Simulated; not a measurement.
# YCu₂: crystal structure

YCu₂ in the orthorhombic space group Imma, with a = 4.224 Å, b = 6.741 Å and c = 7.220 Å. This is the relaxed structure, by PBEsol.

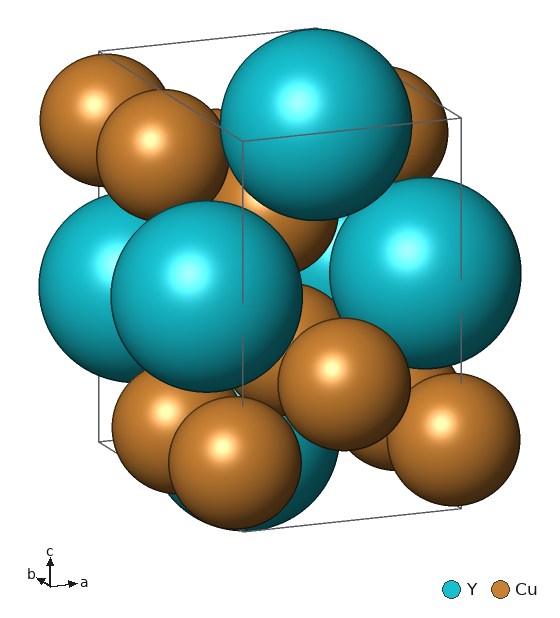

Balls are drawn so that nearest neighbours touch.

Around each Y lie twelve Cu and four Y, twelve at 2.91–3.07 Å and four at 3.43–3.63 Å. Around each Cu lie six Y and four Cu, 2.45–3.07 Å away.

The conventional cell holds 4 formula units in 205.6 Å³, which makes a density of 6.98 g/cm³. The run says nothing on whether this crystal structure is the stable one.

The run (cell relaxation, PBEsol, YCu2, 6 atoms, k-mesh 11×11×11, cutoff 420 eV) took 4.8 min on 1 thread of Intel Xeon 6975P-C (Granite Rapids), shared host.
